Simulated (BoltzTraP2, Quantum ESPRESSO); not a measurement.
## GaAs: deformation potentials from strained cells

Wanted: volume and shear deformation potentials of GaAs, with elastic constants from the same runs.

Main program and level: Quantum ESPRESSO 7.5; DFT PBEsol, scalar-relativistic, plane waves, PseudoDojo norm-conserving pseudopotentials.

### 1. Set-up

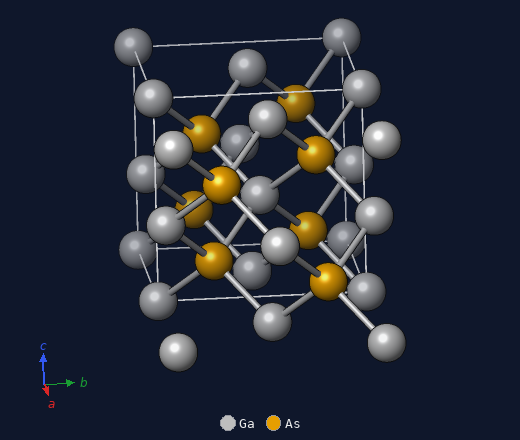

The cell as given, slightly off an axis (gallium light grey, arsenic orange). 2×1×1 cells are drawn. This picture shows the conventional cell, with its axes. Bonds to atoms that aren't drawn are left out. Some periodic images of atoms are drawn too.

### 2. Ground state

The self-consistent density of the unstrained cell, on which its band runs build.

File scf.in:

```
&control
   calculation = 'scf'
   prefix = 'x'
   outdir = './tmp'
   pseudo_dir = './pseudo'
   tprnfor = .true.
   tstress = .true.
/
&system
   ibrav = 0
   nat = 2
   ntyp = 2
   ecutwfc = 84.0
   occupations = 'fixed'
   nbnd = 16
/
&electrons
   conv_thr = 1.0d-12
   mixing_beta = 0.7
   electron_maxstep = 100
/
ATOMIC_SPECIES
 Ga     69.7230  Ga.upf
 As     74.9216  As.upf
CELL_PARAMETERS angstrom
     0.000000000    2.826850000    2.826850000
     2.826850000    0.000000000    2.826850000
     2.826850000    2.826850000    0.000000000
ATOMIC_POSITIONS crystal
 Ga     0.000000000   0.000000000   0.000000000
 As     0.750000000   0.750000000   0.750000000
K_POINTS automatic
 12 12 12 0 0 0
```

Started as:

```bash
$ OMP_NUM_THREADS=1 mpirun -n 8 pw.x -nk 8 -in scf.in > scf.out
```

The log of the run:

```text
Program PWSCF v.7.5

     This program is part of the open-source Quantum ESPRESSO suite
     for quantum simulation of materials; please cite
         "P. Giannozzi et al., J. Phys.:Condens. Matter 21 395502 (2009);
         "P. Giannozzi et al., J. Phys.:Condens. Matter 29 465901 (2017);
         "P. Giannozzi et al., J. Chem. Phys. 152 154105 (2020);
     in publications or presentations arising from this work. More details at

     Message from routine setup:
[...]
Total force =     0.000000     Total SCF correction =     0.000000

     Computing stress (Cartesian axis) and pressure

          total   stress  (Ry/bohr**3)                   (kbar)     P=        2.80
   0.00001902  -0.00000000  -0.00000000            2.80       -0.00       -0.00
  -0.00000000   0.00001902   0.00000000           -0.00        2.80        0.00
  -0.00000000   0.00000000   0.00001902           -0.00        0.00        2.80

     Writing all to output data dir ./tmp/x.save/ :
     XML data file, charge density, pseudopotentials, collected wavefunctions

   JOB DONE.
[key lines of the parts left out:]
!    total energy              =    -364.61512470 Ry
convergence has been achieved in  11 iterations
```

Run time: 8.8 s. Hardware: 8 MPI ranks of Intel Xeon 6975P-C (Granite Rapids), shared host; peak memory 0.08 GiB.

This step gave:

```yaml
free_energy: -4960.8415 eV
energy_per_atom: -2480.4207 eV
volume_per_atom: 22.59 Å³
pressure: 0.2800 GPa
gap_on_the_ground_state_mesh: 0.4423 eV
```

At this level the gap is 0.44 eV on the k-mesh of the self-consistent run, which can miss the band edges.

### 3. Curvature at the band edges

Central differences along 13 directions give the curvature at each extremum. Two step lengths are used, which the caption names.

File bands.in:

```
&control
  verbosity = 'high'
   calculation = 'bands'
   prefix = 'x'
   outdir = './tmp'
   pseudo_dir = './pseudo'
/
&system
  nbnd = 22
   ibrav = 0
   nat = 2
   ntyp = 2
   ecutwfc = 84.0
   occupations = 'fixed'
/
&electrons
  diago_full_acc = .true.
  diago_thr_init = 1.0d-9
   conv_thr = 1.0d-12
   mixing_beta = 0.7
   electron_maxstep = 100
/
ATOMIC_SPECIES
 Ga     69.7230  Ga.upf
 As     74.9216  As.upf
CELL_PARAMETERS angstrom
     0.000000000    2.826850000    2.826850000
     2.826850000    0.000000000    2.826850000
     2.826850000    2.826850000    0.000000000
ATOMIC_POSITIONS crystal
 Ga     0.000000000   0.000000000   0.000000000
 As     0.750000000   0.750000000   0.750000000
K_POINTS crystal
 212
   0.000000000  0.000000000  0.000000000 1
   0.000000000  0.003599257  0.003599257 1
   0.003599257  0.000000000  0.003599257 1
   0.003599257  0.003599257  0.000000000 1
   0.002545059  0.002545059  0.005090118 1
  -0.002545059  0.002545059  0.000000000 1
   0.002545059  0.005090118  0.002545059 1
  -0.002545059  0.000000000  0.002545059 1
      [... 204 more points cut here ...]
```

Started as:

```bash
$ OMP_NUM_THREADS=1 mpirun -n 8 pw.x -nk 8 -in bands.in > bands.out
```

The log of the run:

```text
[banner, memory and clock lines left out]
Program PWSCF v.7.5

     Atomic positions and unit cell read from directory:
     ./tmp/x.save/

     Message from routine setup:
     using ibrav=0 with symmetry is DISCOURAGED, use correct ibrav instead

     G-vector sticks info

     bravais-lattice index     =            0
     lattice parameter (alat)  =       7.5547  a.u.
     unit-cell volume          =     304.8842 (a.u.)^3
     number of atoms/cell      =            2
     number of atomic types    =            2
     number of electrons       =        28.00
[...]
k = 0.0000 0.0051-0.0000 (  3863 PWs)   bands (ev):

[...]
12.3751  12.3751  16.0778  18.8138  18.8192  20.1229

          k = 0.0000 0.0000 0.0051 (  3863 PWs)   bands (ev):

[...]
12.3751  12.3751  16.0778  18.8138  18.8192  20.1229

     [... levels at further points cut ...]
          k = 0.0110-0.0110-0.0110 (  3879 PWs)   bands (ev):

   -26.5596 -26.5596 -26.5596 -26.5497 -26.5497  -6.1367  -6.1364  -6.1364
    -6.0576  -6.0576  -4.0852   8.5471   8.6600   8.6600   9.2118  12.3769
    12.3805  12.3805  16.0948  18.7851  18.7851  20.1031

     XML data file, pseudopotentials, collected wavefunctions
```

Run time: 19 s. Hardware: 8 MPI ranks; peak memory 0.08 GiB; 2.5 min of CPU time.

This step gave:

* gap: 0.4423 eV
* least direct gap at the extrema: 0.4423 eV

Principal masses from central differences at 0.008 and 0.03 1/Å; none where several bands meet, where no mass tensor could be fitted or where the gap at the point is too small for a parabola; 0.04 and 0.08 1/Å away from Γ, where the plane-wave count jumps with k. Band extrema:

| band | point | k1 | k2 | k3 | valleys in the zone | degeneracy | E - E_VBM (eV) | direct gap there (eV) | m1 (m_e) | m2 (m_e) | m3 (m_e) | DOS mass of one valley (m_e) | conductivity mass (m_e) | non-parabolicity (1/eV) |
| --- | --- | --- | --- | --- | --- | --- | --- | --- | --- | --- | --- | --- | --- | --- |
| conduction | Γ | 0 | 0 | 0 | 1 | 1 | 0.4423 | 0.4423 | 0.0262 | 0.0262 | 0.0262 | 0.0262 | 0.0262 | 2.2 |
| conduction | L | 0 | 0 | -0.5 | 4 | 1 | 0.9316 | 2.075 | 0.102 | 0.102 | 1.55 | 0.253 | 0.148 | 0.36 |
| conduction | Γ-X 0.86 | 0 | 0.4303 | 0.4303 | 6 | 1 | 1.322 | 3.931 | 0.219 | 0.219 | 1.1 | 0.375 | 0.299 | - |
| valence | Γ | 0 | 0 | 0 | 1 | 3 | 0 | 0.4423 | - | - | - | - | - | - |

The refined gap is 0.442 eV, within a few meV of the value on the ground-state mesh. The valence top is threefold here, which spin–orbit coupling would split.

### 4. Ground state of the strained cell: uniform, +1 %

Uniform scaling of the cell gives the volume potentials and the stiffness against it.

The cell differs from the one that the last finished run ended in (a 3.998 → 4.038 Å, b 3.998 → 4.038 Å, c 3.998 → 4.038 Å).

Changes to scf.in since step 2:

```diff
@@ -17,3 +17,3 @@
 &electrons
-   conv_thr = 1.0d-12
+   conv_thr = 1.0d-10
    mixing_beta = 0.7
@@ -25,5 +25,5 @@
 CELL_PARAMETERS angstrom
-     0.000000000    2.826850000    2.826850000
-     2.826850000    0.000000000    2.826850000
-     2.826850000    2.826850000    0.000000000
+     0.000000000    2.855118500    2.855118500
+     2.855118500    0.000000000    2.855118500
+     2.855118500    2.855118500    0.000000000
 ATOMIC_POSITIONS crystal
@@ -32,2 +32,2 @@
 K_POINTS automatic
- 12 12 12 0 0 0
+ 8 8 8 0 0 0
```

Started as:

```bash
$ OMP_NUM_THREADS=1 mpirun -n 8 pw.x -nk 8 -in scf.in > scf.out
```

The log of the run:

```text
[banner, memory and clock lines left out]
Program PWSCF v.7.5

     Message from routine setup:
     using ibrav=0 with symmetry is DISCOURAGED, use correct ibrav instead

     G-vector sticks info

     bravais-lattice index     =            0
     lattice parameter (alat)  =       7.6302  a.u.
     unit-cell volume          =     314.1225 (a.u.)^3
     number of atoms/cell      =            2
     number of atomic types    =            2
     number of electrons       =        28.00
[...]
atom    2 type  2   force =    -0.00000000   -0.00000000    0.00000000

     Total force =     0.000000     Total SCF correction =     0.000000

     Computing stress (Cartesian axis) and pressure

          total   stress  (Ry/bohr**3)                   (kbar)     P=      -17.14
  -0.00011651   0.00000000   0.00000000          -17.14        0.00        0.00
   0.00000000  -0.00011651   0.00000000            0.00      -17.14        0.00
   0.00000000  -0.00000000  -0.00011651            0.00       -0.00      -17.14

     XML data file, charge density, pseudopotentials, collected wavefunctions
[key lines of the parts left out:]
!    total energy              =    -364.61428370 Ry
convergence has been achieved in   9 iterations
```

Wall time 4.9 s (8 MPI ranks); peak memory 0.25 GiB.

The run ends at a pressure of -1.71 GPa.

### 5. Strained cell: uniform, +1 %

The levels at the band extrema in this cell.

File bands.in:

```
&control
  verbosity = 'high'
   calculation = 'bands'
   prefix = 'x'
   outdir = './tmp'
   pseudo_dir = './pseudo'
/
&system
  nbnd = 22
   ibrav = 0
   nat = 2
   ntyp = 2
   ecutwfc = 84.0
   occupations = 'fixed'
/
&electrons
  diago_full_acc = .true.
  diago_thr_init = 1.0d-9
   conv_thr = 1.0d-10
   mixing_beta = 0.7
   electron_maxstep = 100
/
ATOMIC_SPECIES
 Ga     69.7230  Ga.upf
 As     74.9216  As.upf
CELL_PARAMETERS angstrom
     0.000000000    2.855118500    2.855118500
     2.855118500    0.000000000    2.855118500
     2.855118500    2.855118500    0.000000000
ATOMIC_POSITIONS crystal
 Ga     0.000000000   0.000000000   0.000000000
 As     0.750000000   0.750000000   0.750000000
K_POINTS crystal
 6
   0.000000000  0.000000000  0.000000000 1
   0.000000000  0.500000000  0.000000000 1
   0.500000000  0.000000000  0.000000000 1
   0.000000000  0.000000000  0.500000000 1
   0.500000000  0.500000000  0.500000000 1
   0.000000000  0.000000000  0.000000000 1
```

Started as:

```bash
$ OMP_NUM_THREADS=1 mpirun -n 8 pw.x -nk 8 -in bands.in > bands.out
```

The log of the run:

```text
[banner, memory and clock lines left out]
Program PWSCF v.7.5

     Atomic positions and unit cell read from directory:
     ./tmp/x.save/

     Message from routine setup:
     using ibrav=0 with symmetry is DISCOURAGED, use correct ibrav instead

     Message from routine divide_et_impera:
     suboptimal parallelization: some nodes have no k-points

     G-vector sticks info

     bravais-lattice index     =            0
     lattice parameter (alat)  =       7.6302  a.u.
     unit-cell volume          =     314.1225 (a.u.)^3
     number of atoms/cell      =            2
[...]
k =-0.3536 0.3536 0.3536 (  4092 PWs)   bands (ev):

[...]
12.8381  15.8162  18.2983  19.9654  19.9654  20.3853

          k = 0.3536 0.3536-0.3536 (  4092 PWs)   bands (ev):

[...]
12.8381  15.8162  18.2983  19.9654  19.9654  20.3853

     [... levels at further points cut ...]
          k = 0.0000 0.0000 0.0000 (  4015 PWs)   bands (ev):

   -26.9353 -26.9353 -26.9353 -26.9266 -26.9266  -6.5036  -6.5036  -6.5036
    -6.4322  -6.4322  -4.2920   8.2500   8.2500   8.2500   8.4719  11.9485
    11.9485  11.9485  15.5661  18.3255  18.3255  19.6322

     XML data file, pseudopotentials, collected wavefunctions
```

Wall time 1.6 s (8 MPI ranks); peak memory 0.25 GiB.

From the highest filled level of the list; bands 1 to 14 are filled. Levels at the listed points:

| k1 | k2 | k3 | band 12 (eV) | band 13 (eV) | band 14 (eV) | band 15 (eV) | band 16 (eV) | band 17 (eV) |
| --- | --- | --- | --- | --- | --- | --- | --- | --- |
| 0 | 0 | 0 | 0 | 0 | 0 | 0.2219 | 3.699 | 3.699 |
| 0 | 0.5 | 0 | -6.511 | -1.1 | -1.1 | 0.8488 | 4.588 | 4.588 |
| 0.5 | 0 | 0 | -6.511 | -1.1 | -1.1 | 0.8488 | 4.588 | 4.588 |
| 0 | 0 | 0.5 | -6.511 | -1.1 | -1.1 | 0.8488 | 4.588 | 4.588 |
| 0.5 | 0.5 | 0.5 | -6.511 | -1.1 | -1.1 | 0.8488 | 4.588 | 4.588 |
| 0 | 0 | 0 | 0 | 0 | 0 | 0.2219 | 3.699 | 3.699 |

### 6. Ground state of the strained cell: uniform, -1 %

The opposite sign, so that central differences cancel the even orders.

The cell differs from the one that the last finished run ended in (a 4.038 → 3.958 Å, b 4.038 → 3.958 Å, c 4.038 → 3.958 Å).

Changes to scf.in since step 4:

```diff
@@ -25,5 +25,5 @@
 CELL_PARAMETERS angstrom
-     0.000000000    2.855118500    2.855118500
-     2.855118500    0.000000000    2.855118500
-     2.855118500    2.855118500    0.000000000
+     0.000000000    2.798581500    2.798581500
+     2.798581500    0.000000000    2.798581500
+     2.798581500    2.798581500    0.000000000
 ATOMIC_POSITIONS crystal
```

Started as:

```bash
$ OMP_NUM_THREADS=1 mpirun -n 8 pw.x -nk 8 -in scf.in > scf.out
```

The log of the run:

```text
[banner, memory and clock lines left out]
Program PWSCF v.7.5

     Message from routine setup:
     using ibrav=0 with symmetry is DISCOURAGED, use correct ibrav instead

     G-vector sticks info

     bravais-lattice index     =            0
     lattice parameter (alat)  =       7.4791  a.u.
     unit-cell volume          =     295.8288 (a.u.)^3
     number of atoms/cell      =            2
     number of atomic types    =            2
     number of electrons       =        28.00
[...]
atom    2 type  2   force =     0.00000000   -0.00000000    0.00000000

     Total force =     0.000000     Total SCF correction =     0.000000

     Computing stress (Cartesian axis) and pressure

          total   stress  (Ry/bohr**3)                   (kbar)     P=       25.37
   0.00017244  -0.00000000   0.00000000           25.37       -0.00        0.00
   0.00000000   0.00017244  -0.00000000            0.00       25.37       -0.00
  -0.00000000  -0.00000000   0.00017244           -0.00       -0.00       25.37

     XML data file, charge density, pseudopotentials, collected wavefunctions
[key lines of the parts left out:]
!    total energy              =    -364.61390961 Ry
convergence has been achieved in   8 iterations
```

Wall time 4.1 s (8 MPI ranks); peak memory 0.25 GiB.

The run ends at a pressure of 2.54 GPa.

### 7. Strained cell: uniform, -1 %

Changes to bands.in since step 5:

```diff
@@ -26,5 +26,5 @@
 CELL_PARAMETERS angstrom
-     0.000000000    2.855118500    2.855118500
-     2.855118500    0.000000000    2.855118500
-     2.855118500    2.855118500    0.000000000
+     0.000000000    2.798581500    2.798581500
+     2.798581500    0.000000000    2.798581500
+     2.798581500    2.798581500    0.000000000
 ATOMIC_POSITIONS crystal
```

Started as:

```bash
$ OMP_NUM_THREADS=1 mpirun -n 8 pw.x -nk 8 -in bands.in > bands.out
```

The log of the run:

```text
[banner, memory and clock lines left out]
Program PWSCF v.7.5

     Atomic positions and unit cell read from directory:
     ./tmp/x.save/

     Message from routine setup:
     using ibrav=0 with symmetry is DISCOURAGED, use correct ibrav instead

     Message from routine divide_et_impera:
     suboptimal parallelization: some nodes have no k-points

     G-vector sticks info

     bravais-lattice index     =            0
     lattice parameter (alat)  =       7.4791  a.u.
     unit-cell volume          =     295.8288 (a.u.)^3
     number of atoms/cell      =            2
[...]
k =-0.3536 0.3536 0.3536 (  3828 PWs)   bands (ev):

[...]
13.7107  16.7265  19.6045  21.1259  21.1259  21.8397

          k = 0.3536 0.3536-0.3536 (  3828 PWs)   bands (ev):

[...]
13.7107  16.7265  19.6045  21.1259  21.1259  21.8397

     [... levels at further points cut ...]
          k = 0.0000 0.0000 0.0000 (  3839 PWs)   bands (ev):

   -26.1610 -26.1610 -26.1610 -26.1497 -26.1497  -5.7611  -5.7611  -5.7611
    -5.6744  -5.6744  -3.8725   9.1015   9.1015   9.1015   9.7692  12.8168
    12.8168  12.8168  16.6093  19.3330  19.3330  20.6311

     XML data file, pseudopotentials, collected wavefunctions
```

The job ended after 1.6 s (8 MPI ranks; peak memory 0.25 GiB; 10 s of CPU time).

From the highest filled level of the list; bands 1 to 14 are filled. Levels at the listed points:

| k1 | k2 | k3 | band 12 (eV) | band 13 (eV) | band 14 (eV) | band 15 (eV) | band 16 (eV) | band 17 (eV) |
| --- | --- | --- | --- | --- | --- | --- | --- | --- |
| 0 | 0 | 0 | 0 | 0 | 0 | 0.6678 | 3.715 | 3.715 |
| 0 | 0.5 | 0 | -6.839 | -1.191 | -1.191 | 1.015 | 4.609 | 4.609 |
| 0.5 | 0 | 0 | -6.839 | -1.191 | -1.191 | 1.015 | 4.609 | 4.609 |
| 0 | 0 | 0.5 | -6.839 | -1.191 | -1.191 | 1.015 | 4.609 | 4.609 |
| 0.5 | 0.5 | 0.5 | -6.839 | -1.191 | -1.191 | 1.015 | 4.609 | 4.609 |
| 0 | 0 | 0 | 0 | 0 | 0 | 0.6678 | 3.715 | 3.715 |

### 8. Ground state of the strained cell: along z, +1 %

A stretch along z lowers the symmetry: it can split degenerate edges and shift valleys on the z axis against those on x and y.

The cell differs from the one that the last finished run ended in (a 3.958 → 4.018 Å, b 3.958 → 4.018 Å, c 3.958 → 3.998 Å, γ 60.0 → 59.7°).

Changes to scf.in since step 6:

```diff
@@ -25,5 +25,5 @@
 CELL_PARAMETERS angstrom
-     0.000000000    2.798581500    2.798581500
-     2.798581500    0.000000000    2.798581500
-     2.798581500    2.798581500    0.000000000
+     0.000000000    2.826850000    2.855118500
+     2.826850000    0.000000000    2.855118500
+     2.826850000    2.826850000    0.000000000
 ATOMIC_POSITIONS crystal
```

Started as:

```bash
$ OMP_NUM_THREADS=1 mpirun -n 8 pw.x -nk 8 -in scf.in > scf.out
```

The log of the run:

```text
[banner, memory and clock lines left out]
Program PWSCF v.7.5

     Message from routine setup:
     using ibrav=0 with symmetry is DISCOURAGED, use correct ibrav instead

     G-vector sticks info

     bravais-lattice index     =            0
     lattice parameter (alat)  =       7.5926  a.u.
     unit-cell volume          =     307.9330 (a.u.)^3
     number of atoms/cell      =            2
     number of atomic types    =            2
     number of electrons       =        28.00
[...]
atom    2 type  2   force =     0.00000000   -0.00000000   -0.00000000

     Total force =     0.000000     Total SCF correction =     0.000000

     Computing stress (Cartesian axis) and pressure

          total   stress  (Ry/bohr**3)                   (kbar)     P=       -4.35
  -0.00001564  -0.00000000   0.00000000           -2.30       -0.00        0.00
  -0.00000000  -0.00001564  -0.00000000           -0.00       -2.30       -0.00
  -0.00000000   0.00000000  -0.00005734           -0.00        0.00       -8.44

     XML data file, charge density, pseudopotentials, collected wavefunctions
[key lines of the parts left out:]
!    total energy              =    -364.61469472 Ry
convergence has been achieved in   9 iterations
```

Wall time 7.8 s (8 MPI ranks); peak memory 0.25 GiB.

The run ends at a pressure of -0.43 GPa.

### 9. Strained cell: along z, +1 %

Changes to bands.in since step 7:

```diff
@@ -26,5 +26,5 @@
 CELL_PARAMETERS angstrom
-     0.000000000    2.798581500    2.798581500
-     2.798581500    0.000000000    2.798581500
-     2.798581500    2.798581500    0.000000000
+     0.000000000    2.826850000    2.855118500
+     2.826850000    0.000000000    2.855118500
+     2.826850000    2.826850000    0.000000000
 ATOMIC_POSITIONS crystal
```

Started as:

```bash
$ OMP_NUM_THREADS=1 mpirun -n 8 pw.x -nk 8 -in bands.in > bands.out
```

The log of the run:

```text
[banner, memory and clock lines left out]
Program PWSCF v.7.5

     Atomic positions and unit cell read from directory:
     ./tmp/x.save/

     Message from routine setup:
     using ibrav=0 with symmetry is DISCOURAGED, use correct ibrav instead

     Message from routine divide_et_impera:
     suboptimal parallelization: some nodes have no k-points

     G-vector sticks info

     bravais-lattice index     =            0
     lattice parameter (alat)  =       7.5926  a.u.
     unit-cell volume          =     307.9330 (a.u.)^3
     number of atoms/cell      =            2
[...]
k =-0.3553 0.3553 0.3518 (  4024 PWs)   bands (ev):

[...]
13.1572  16.1157  18.7209  20.2991  20.3844  20.8588

          k = 0.3553 0.3553-0.3518 (  4024 PWs)   bands (ev):

[...]
13.1572  16.1157  18.7209  20.2991  20.3844  20.8588

     [... levels at further points cut ...]
          k = 0.0000 0.0000 0.0000 (  3983 PWs)   bands (ev):

   -26.6829 -26.6829 -26.6813 -26.6740 -26.6719  -6.2617  -6.2602  -6.2602
    -6.1846  -6.1846  -4.1548   8.4878   8.5455   8.5455   8.8932  12.2231
    12.2231  12.2494  15.9056  18.5528  18.7514  19.7986

     XML data file, pseudopotentials, collected wavefunctions
```

The job ended after 1.9 s (8 MPI ranks; peak memory 0.25 GiB).

From the highest filled level of the list; bands 1 to 14 are filled. Levels at the listed points:

| k1 | k2 | k3 | band 12 (eV) | band 13 (eV) | band 14 (eV) | band 15 (eV) | band 16 (eV) | band 17 (eV) |
| --- | --- | --- | --- | --- | --- | --- | --- | --- |
| 0 | 0 | 0 | -0.0578 | 0 | 0 | 0.3477 | 3.678 | 3.678 |
| 0 | 0.5 | 0 | -6.636 | -1.189 | -1.108 | 0.882 | 4.545 | 4.612 |
| 0.5 | 0 | 0 | -6.636 | -1.189 | -1.108 | 0.882 | 4.545 | 4.612 |
| 0 | 0 | 0.5 | -6.636 | -1.189 | -1.108 | 0.882 | 4.545 | 4.612 |
| 0.5 | 0.5 | 0.5 | -6.636 | -1.189 | -1.108 | 0.882 | 4.545 | 4.612 |
| 0 | 0 | 0 | -0.0578 | 0 | 0 | 0.3477 | 3.678 | 3.678 |

(Continued in part 2 of 2.)

[Launcher and loader lines and one remark on files are left out of these logs.]

[Logs are printed without paths, hosts, clocks, repeated set-up lines and the standing remarks that a program may print on its own settings, such as how far it seeks lower states.]

[Hosts, paths, dates, database ids (printed as entryN), source tags and the programs' standing remarks are cut or masked in the printed files.]
